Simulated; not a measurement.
# Electron–phonon renormalisation of the gap of CaC2

How does the gap of CaC2 change when the atoms vibrate? The cell was relaxed beforehand at this level; its volume lies 4.2 % under that of the starting entry.

Method: DFT PBEsol, scalar-relativistic, plane waves, PAW.

## Step 1: The starting structure

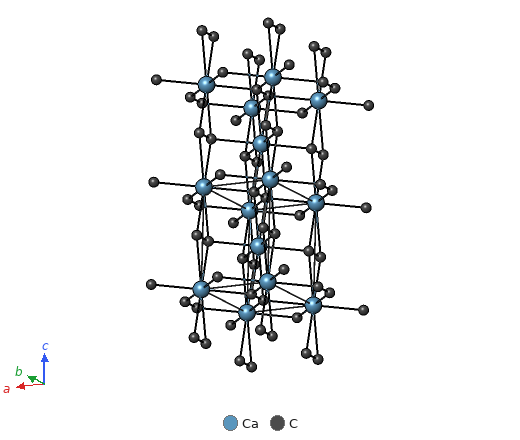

The starting structure, seen from a free direction (calcium blue, carbon dark grey). 1×1×2 cells are drawn. This picture shows the conventional cell, with its axes. Some periodic images of atoms are drawn too.

Coordinates:

```cif
data_structure
_symmetry_space_group_name_H-M 'Immm'
_symmetry_Int_Tables_number 71
_cell_length_a 3.7331
_cell_length_b 4.8445
_cell_length_c 5.2608
_cell_angle_alpha 90.000
_cell_angle_beta 90.000
_cell_angle_gamma 90.000
_cell_volume 95.14
loop_
_atom_site_label
_atom_site_type_symbol
_atom_site_symmetry_multiplicity
_atom_site_Wyckoff_symbol
_atom_site_fract_x
_atom_site_fract_y
_atom_site_fract_z
_atom_site_occupancy
Ca1 Ca 2 a 0.00000 0.00000 0.00000 1
C1 C 4 h 0.00000 0.87035 0.50000 1
```

## Step 2: Tighter thresholds

The runs that follow take small differences, which need a base closer to rest than an ordinary relaxation gives.

Contents of input.yaml:

```yaml
crystal:
  lattice:
    - [-1.8665496542, 2.4222254663, 2.6303874498]
    - [1.8665496542, -2.4222254663, 2.6303874498]
    - [1.8665496542, 2.4222254663, -2.6303874498]
  atoms:
    - { symbol: Ca, position: [0.0, 0.0, 0.0] }
    - { symbol: C, position: [0.3703503395, 0.5, 0.8703503395] }
    - { symbol: C, position: [0.6296496605, 0.5, 0.1296496605] }
kpoints:
  mp_grid: { grid: [10, 10, 10] }
hamiltonian:
  xc: pbesol
scf:
  occupations: { method: fixed }
output:
  forces: true
  stress: true
  eigenvalues: true
relax:
  adjacent_minimum: "off"
  f_tol: 0.001
  max_steps: 60
  cell: { stress_tol: 0.01 }
```

Started as:

```console
$ dft run input.yaml --threads 16 --pin off --max-ram 61440MiB --backend cuda --events-out ev --progress --plain --runs-dir out --max-vram 78GiB
```

Numbers of over 12 decimals in the logs are rounded to 6 here.

The log of the run:

```text
Engine: dft, aarch64-unknown-linux-gnu
Pseudopotentials: kind: paw
Pseudopotential: Ca, paw, valence charge 10, recommended cutoff 420 eV (normal), Ca.paw
Pseudopotential: C, paw, valence charge 4, recommended cutoff 420 eV (normal), C.paw
Functional definition: PBEsol
  exchange = pbesol_x
  correlation = pbesol_c
device memory: the entry about to start is reckoned to put 3.5 GiB on a device that reports 164.4 GiB free (of which the cap on the GPU budget leaves the run 78.0 GiB)
GPU FFT provider: cuFFT
GPU libraries: cuBLAS 13.8.1, cuFFT 12.4.0, cuSOLVER 12.3.2
GPU matrix products: emulated (plane waves: as basis.precision tells), large ones in fixed point in workspaces of 1.00 GiB
Crystal: 3 atoms, lattice volume = 47.570 Å³
Basis set: ecut = 420 eV, 927 PW (Γ), exchange–correlation on 54×54×54 points (8 copies of the dense FFT grid, shifted against one another)
Bands: 13, of which v1, the nominal top of the filled ones, is band 9 counted from 1 (8 counted from 0)
Symmetry: 8 space group operations
Space group: Immm (ITA 71), of the structure as read, at distance tolerance 3.6e-5 Å
k-points: 171 of 1000
Non-local potential: Ca, projectors of the file, l = 0: 3, l = 1: 2, l = 2: 2
Non-local potential: C, projectors of the file, l = 0: 2, l = 1: 2, l = 2: 1
PAW form: soft (Blöchl's): semilocal exchange-correlation on the pseudo side does not see the compensation charge
PAW frozen core: Ca, regenerated for the run's functional, and the local potential with it (the file was generated under x = pbe(κ = 0.804, μ = 0.219515), c = pbe(β = 0.066725))
PAW frozen core: C, regenerated for the run's functional, and the local potential with it (the file was generated under x = pbe(κ = 0.804, μ = 0.219515), c = pbe(β = 0.066725))
PAW one-centre angular grid: Ca, 110 points (default); XC on 64 Gauss nodes
PAW one-centre angular grid: C, 110 points (default); XC on 64 Gauss nodes
Initial density: superposition of atomic densities (neutral atoms: chi_scale 0, normalization atom), corrected by the library's trained network
Initial wavefunctions: pseudopotential atomic-orbital guess
GPU buffer pool allocated for 19683 grid points (all kernels)
GPU transforms: local potential and band sums: pruned to the plane-wave sphere, on 27×27×27
Functional: x = pbesol(κ = 0.804, μ = 0.123457), c = pbesol(β = 0.046)
SCF iter   1: F=—  HF=-2286.889911 eV  |F-HF|=—  |Δ(HF+E_count)|=         —  Δρ=6.11e-3  dr2=1.91e-2  ethr=1.77e-3  ⟨swp⟩=4.1  Hψ=12081  notcnv=0  defer=148
preconditioner: auto → none  [insulator: Δε(μ)=2.099 eV  Ē_g=15.181 eV  n_scr=12 (ndim 8)  ℏωp=21.5 eV  f_vac=0.000  ε∞_Penn≈3.0]
SCF iter   2: F=—  HF=-2286.885522 eV  |F-HF|=—  |Δ(HF+E_count)|=   4.39e-3  Δρ=1.47e-3  dr2=9.64e-4  ethr=1.06e-4  ⟨swp⟩=2.1  Hψ=4617  notcnv=0  defer=342
SCF iter   3: F=—  HF=-2286.885847 eV  |F-HF|=—  |Δ(HF+E_count)|=   3.25e-4  Δρ=6.47e-4  dr2=1.68e-4  ethr=5.36e-6  ⟨swp⟩=2.3  Hψ=3974  notcnv=0  defer=341
SCF iter   4: F=—  HF=-2286.885954 eV  |F-HF|=—  |Δ(HF+E_count)|=   1.07e-4  Δρ=2.11e-4  dr2=1.03e-5  ethr=9.33e-7  ⟨swp⟩=2.0  Hψ=3079  notcnv=0  defer=210
SCF iter   5: F=—  HF=-2286.885986 eV  |F-HF|=—  |Δ(HF+E_count)|=   3.18e-5  Δρ=2.10e-5  dr2=2.92e-7  ethr=5.74e-8  ⟨swp⟩=2.2  Hψ=3039  notcnv=0  defer=14
SCF iter   6: F=-2286.885986 eV  HF=-2286.885986 eV  |F-HF|=1.78e-9  |Δ(HF+E_count)|=   1.15e-8  Δρ=4.26e-6  dr2=5.47e-9  ethr=5.56e-10  ⟨swp⟩=7.2  Hψ=13794  notcnv=0
SCF 1 converged in 6 iterations: F = -2286.885986 eV  dr2 = 5.47e-9
  greatest PAW one-centre occupation: 0.996 electrons in one spin orbital (limit 2), on the Ca atom at site 0 (counted from 0), in its partial waves of l = 0
relax step   1: F+E_penalty+E_count = -2286.88598604 eV  Δ(F+E_penalty+E_count) = +0.000e0 eV  max|allowed force component| = 3.335e-4 eV/Å  Δτ_max = 0.0000 Å  P = +0.003 GPa  Ω = 47.570 Å³  (6 SCF iters, dr2 threshold 1.00e-7 eV, accepted)
device memory: the entry about to start is reckoned to put 3.5 GiB on a device that reports 164.3 GiB free (of which the cap on the GPU budget leaves the run 78.0 GiB)
GPU FFT provider: cuFFT
GPU libraries: cuBLAS 13.8.1, cuFFT 12.4.0, cuSOLVER 12.3.2
GPU matrix products: emulated (plane waves: as basis.precision tells), large ones in fixed point in workspaces of 1.00 GiB
Initial density: handed on by an earlier stage of this run
Initial wavefunctions: pseudopotential atomic-orbital guess (no wavefunctions were taken with the density)
GPU buffer pool allocated for 19683 grid points (all kernels)
GPU transforms: local potential and band sums: pruned to the plane-wave sphere, on 27×27×27
iter 1 solved again at ethr=5.30e-7 eV; its pass at ethr=3.10e-3 eV (dr2=9.54e-5 eV) is discarded
SCF iter   1: F=—  HF=-2286.885970 eV  |F-HF|=—  |Δ(HF+E_count)|=         —  Δρ=4.58e-6  dr2=7.59e-9  ethr=5.30e-7  ⟨swp⟩=3.0  Hψ=17891  notcnv=0  defer=335
eigensolver tolerance schedule: the retry pair's looser diagonalisation over-reported the residual by 12564.44 of it (diagonalisation noise at an unbounded share of the residual, at the tolerance the schedule requests for it); recorded, not acted on — ethr = c·dr2/N_el stays at c = 1.0e-1
preconditioner: auto → none  [insulator: Δε(μ)=2.185 eV  Ē_g=15.210 eV  n_scr=12 (ndim 8)  ℏωp=21.5 eV  f_vac=0.000  ε∞_Penn≈3.0]
SCF iter   2: F=—  HF=-2286.885986 eV  |F-HF|=—  |Δ(HF+E_count)|=   1.62e-5  Δρ=1.90e-6  dr2=1.72e-9  ethr=4.22e-11  ⟨swp⟩=3.6  Hψ=4772  notcnv=0  defer=152
SCF iter   3: F=—  HF=-2286.885986 eV  |F-HF|=—  |Δ(HF+E_count)|=  1.79e-10  Δρ=1.05e-6  dr2=1.95e-10  ethr=9.57e-12  ⟨swp⟩=2.0  Hψ=2908  notcnv=0  defer=151
SCF iter   4: F=—  HF=-2286.885986 eV  |F-HF|=—  |Δ(HF+E_count)|=  2.26e-10  Δρ=1.59e-7  dr2=1.12e-11  ethr=1.09e-12  ⟨swp⟩=3.0  Hψ=3762  notcnv=0  defer=152
SCF iter   5: F=-2286.885986 eV  HF=-2286.885986 eV  |F-HF|=0.00e0  |Δ(HF+E_count)|=  9.09e-13  Δρ=4.73e-8  dr2=8.33e-13  ethr=1.00e-12  ⟨swp⟩=7.7  Hψ=15064  notcnv=0
SCF 2 converged in 5 iterations: F = -2286.885986 eV  dr2 = 8.33e-13
relax step   2: F+E_penalty+E_count = -2286.88598604 eV  Δ(F+E_penalty+E_count) = -2.803e-9 eV  max|allowed force component| = 4.830e-4 eV/Å  Δτ_max = 0.0000 Å  P = +0.003 GPa  Ω = 47.570 Å³  stress off target by 9.55e-3 GPa  SCF on the basis re-selected at this cell (its energy is not comparable with the rows above)  (5 SCF iters)
basis re-selected at this cell: Δ(F+E_penalty+E_count) = -2.803e-9 eV, ΔP = +0.000 GPa vs the last step (what re-selecting the basis moved, of the pressure what is left beyond the Pulay correction that the steps carried, after the strain that the cell walked since its last selection, with what the two solves' SCF thresholds leave and, on support functions, any second-order correction that the steps lacked; it is no m [...]
SCF converged after 5 iterations
Free energy (F): -2286.885986 eV
Harris-Foulkes:  -2286.885986 eV  (|F-HF|=0.00e0)
Internal energy: -2286.885986 eV  (E = F + TS)
E sigma→0 (E₀):  -2286.885986 eV
Fermi energy:    4.475376 eV
--- Per-component energies (eV) ---
  E_band       = -150.946130
  E_kinetic    = 450.645292
  E_local      = -962.600812  (includes V_loc(G=0)·N_el)
  E_nonlocal   = 120.875736
  E_hartree    = 302.019610
  E_xc         = -229.462353
  E_vxc        = -286.519880  (∫ρ·V_xc dr)
  E_paw        = -1026.736026  (= ΣΔE_a)
  E_vpaw       = -77.385695  (= ΣTr[D̂ρ^β])
  E_aug_tail   = 0.000008  (compensation charges beyond the density's cutoff)
  E_ewald      = -941.788438
  E_core_change = 0.160995  (= ΣΔE_core)
  E_smearing   = -0.000000  (= −TS)
  E_closure    = 0.000000  (closes the sum)
  Σ components = -2286.885986   (vs F -2286.885986, Δ=0.00e0)
--- Forces (eV/Å), atoms counted from 1 ---
  atom   1  Ca     0.00000000     0.00000000    -0.00000000
  atom   2  C      0.00000000    -0.00048299    -0.00000000
  atom   3  C     -0.00000000     0.00048299     0.00000000
  max |Σ_I F_I| component: 5.42e-20 eV/Å
--- Stress (GPa, compression-positive) ---
        0.009546       0.000000       0.000000
        0.000000      -0.002815      -0.000000
        0.000000      -0.000000       0.002167
  P = ⅓ Tr σ = 0.0030 GPa (0.030 kbar)
--- Band table (eV; the first three rows and the last of 171) ---
  k-point 0: bands = [... 5 lower, 2.1716, 2.2233, 3.9556, 4.2047, 6.6605, 8.0178, 10.1558, 10.4430]
  k-point 1: bands = [... 5 lower, 1.6168, 2.7210, 3.8523, 4.0833, 6.8269, 8.3079, 10.3358, 10.3531]
  k-point 2: bands = [... 5 lower, 1.1610, 3.0458, 3.6447, 3.8662, 7.0891, 8.8470, 10.3267, 10.8218]
  k-point 170: bands = [... 5 lower, 1.0303, 2.2473, 3.3623, 3.5983, 8.8303, 9.3685, 11.2122, 11.9371]
--- Relaxed structure (1 steps of the walk, 1 accepted, 1 SCFs on fresh bases) ---
  F+E_penalty+E_count = -2286.88598604 eV   max|allowed force component| = 4.830e-4 eV/Å   (the final SCF, on the basis selected at the relaxed cell)
  cell:  # Å, volume = 47.5701 Å³
    - [-1.8665496542, 2.4222254663, 2.6303874498]
    - [1.8665496542, -2.4222254663, 2.6303874498]
    - [1.8665496542, 2.4222254663, -2.6303874498]
  atoms:
    - { symbol: Ca, position: [0.0, 0.0, 0.0] }
    - { symbol: C, position: [0.370350, 0.5, 0.8703503395] }
    - { symbol: C, position: [0.6296496605, 0.5, 0.129650] }
```

Run time: 2.7 s. Hardware: 1 × NVIDIA GB200 with 16 threads of Arm Neoverse V2, shared host; peak memory 0.91 GiB.

Little changed from the start: no atom moved by 0.005 Å and no cell edge by 0.1 %.

Numbers from this step:

```
free energy                         : -2286.8860 eV
pressure                            : 0.002966 GPa
energy per atom                     : -762.2953 eV
volume per atom                     : 15.86 Å³/atom
VBM k                               : 0.2, -0.3000, 0.3
CBM k                               : 0, 0, 0
gap on the ground-state mesh        : 2.185 eV
direct gap on the ground-state mesh : 2.456 eV
```

## Step 3: Effective masses

The curvature is taken from levels at small steps around each extremum, in 13 directions and at two step lengths.

input.yaml, the sections that differ from step 2:

```yaml
scf:
  occupations: { method: gaussian, width: 0.01 }
  n_extra_bands: 9
output:
  eigenvalues: true
  eigenstates:
    kpoints:
      - [0.0, 0.0, 0.0]
      - [-0.002376565, 0.002376565, 0.002376565]
      - [0.003084073, -0.003084073, 0.003084073]
      - [0.003349113, 0.003349113, -0.003349113]
      - [0.000500284, -0.000500284, 0.003861254]
      - [-0.003861254, 0.003861254, -0.000500284]
      - [0.000687696, 0.004048666, -0.000687696]
      - [-0.004048666, -0.000687696, 0.004048666]
      [... 204 more points cut here ...]
checkpoint:
  read: start.run
  write: ck
  compress: false
  write_wavefunctions: false
  write_every: 100000
# crystal, kpoints, hamiltonian: as in step 2
# relax: removed
```

The log of the run:

```text
Warning: checkpoint.read: basis.xc_grid differs: saved 2, current 1 (points along each axis for each point of the dense box; where the key is left out runs that use forces, runs that use the stress, dielectric runs by a finite field, finite-displacement phonons, runs of phonons.displacement_patterns under a GGA or a meta-GGA, phonons by method: dfpt, dielectric runs by the response, runs on support functions, runs on [...]
[...]
GPU FFT provider: cuFFT
GPU libraries: cuBLAS 13.8.1, cuFFT 12.4.0, cuSOLVER 12.3.2
[...]
Crystal: 3 atoms, lattice volume = 47.570 Å³
Basis set: ecut = 420 eV, 927 PW (Γ)
Bands: 18, of which v1, the nominal top of the filled ones, is band 9 counted from 1 (8 counted from 0)
Symmetry: 8 space group operations
[...]
k-points: 171 of 1000
[...]
GPU buffer pool allocated for 19683 grid points (all kernels)
[...]
SCF iter   6: F=-2286.885993 eV  HF=-2286.885993 eV  |F-HF|=0.00e0  |Δ(HF+E_count)|=  1.36e-12  Δρ=3.68e-8  dr2=4.03e-13  ethr=1.00e-12  ⟨swp⟩=1.0  Hψ=6847  notcnv=0
SCF 1 converged in 6 iterations: F = -2286.885993 eV  dr2 = 4.03e-13
[...]
NSCF: frozen V_eff on 212 k-points, pencils in batches of 32, up to order 84
SCF converged after 6 iterations
Free energy (F): -2286.885993 eV
[...]
Internal energy: -2286.885993 eV  (E = F + TS)
E sigma→0 (E₀):  -2286.885993 eV
Fermi energy:    5.567953 eV
[...]
--- Band table (eV; the first three rows and the last of 171) ---
  k-point 0: bands = [... 5 lower, 2.1716, 2.2233, 3.9556, 4.2047, 6.6605, 8.0178, 10.1558, 10.4430, ... 5 higher]
  k-point 1: bands = [... 5 lower, 1.6168, 2.7210, 3.8523, 4.0833, 6.8269, 8.3079, 10.3358, 10.3531, ... 5 higher]
  k-point 2: bands = [... 5 lower, 1.1610, 3.0458, 3.6447, 3.8662, 7.0891, 8.8470, 10.3267, 10.8218, ... 5 higher]
  k-point 170: bands = [... 5 lower, 1.0303, 2.2473, 3.3623, 3.5983, 8.8303, 9.3685, 11.2122, 11.9371, ... 5 higher]
```

The job ended after 1.9 s (1 × NVIDIA GB200 with 16 threads; peak memory 0.93 GiB; 4.6 s of CPU time).

This step gave:

* gap: 2.152 eV
* least direct gap at the extrema: 2.456 eV

Principal masses from central differences at 0.008 and 0.03 1/Å; none where several bands meet, where no mass tensor could be fitted or where the gap at the point is too small for a parabola. Band extrema:

```
      band              point      k1       k2      k3  valleys in the zone  degeneracy  E - E_VBM (eV)  direct gap there (eV)  m1 (m_e)  m2 (m_e)  m3 (m_e)  DOS mass of one valley (m_e)  conductivity mass (m_e)  non-parabolicity (1/eV)
conduction            (0,0,0)       0        0       0                    1           1           2.152                  2.456     0.385     0.574      1.35                         0.668                     0.59                        -
conduction         (0,0,-0.5)       0        0    -0.5                    2           1           2.433                  3.229     0.382     0.393      2.58                         0.729                    0.541                        -
   valence  (0.27,-0.27,0.27)  0.2656  -0.2656  0.2656                    2           1               0                  4.249     0.484      1.95      3.02                          1.42                     1.03                        -
   valence            (0,0,0)       0        0       0                    1           1         -0.3037                  2.456      0.88      1.52      1.98                          1.38                     1.31                        -
```

Cartesian directions of the cell. Directional masses, by row:

```
      band              point  branch from the edge  offset from the edge (eV)  m along 100 (m_e)  m along 010 (m_e)  m along 001 (m_e)  m along 110 (m_e)  m along 101 (m_e)  m along 011 (m_e)  m along 111 (m_e)
conduction            (0,0,0)                     1                          0               1.34              0.574              0.385              0.807              0.598              0.461               0.59
conduction         (0,0,-0.5)                     1                          0              0.754              0.625              0.383               2.57              0.507              0.474              0.873
   valence  (0.27,-0.27,0.27)                     1                          0               1.83              0.453               2.68              0.809               2.12              0.879               1.06
   valence            (0,0,0)                     1                          0               1.52              0.889               2.03               1.12               1.73                1.2                1.3
```

The refined gap is 2.152 eV, 33 meV under the value on the ground-state mesh, which misses an extremum.

(Continued in part 2 of 4.)

[Launcher and loader lines and one remark on files are left out of these logs.]

[Logs are printed without paths, hosts, clocks, repeated set-up lines and the standing remarks that a program may print on its own settings, such as how far it seeks lower states.]

[Hosts, paths, dates, database ids (printed as entryN), source tags and the programs' standing remarks are cut or masked in the printed files.]
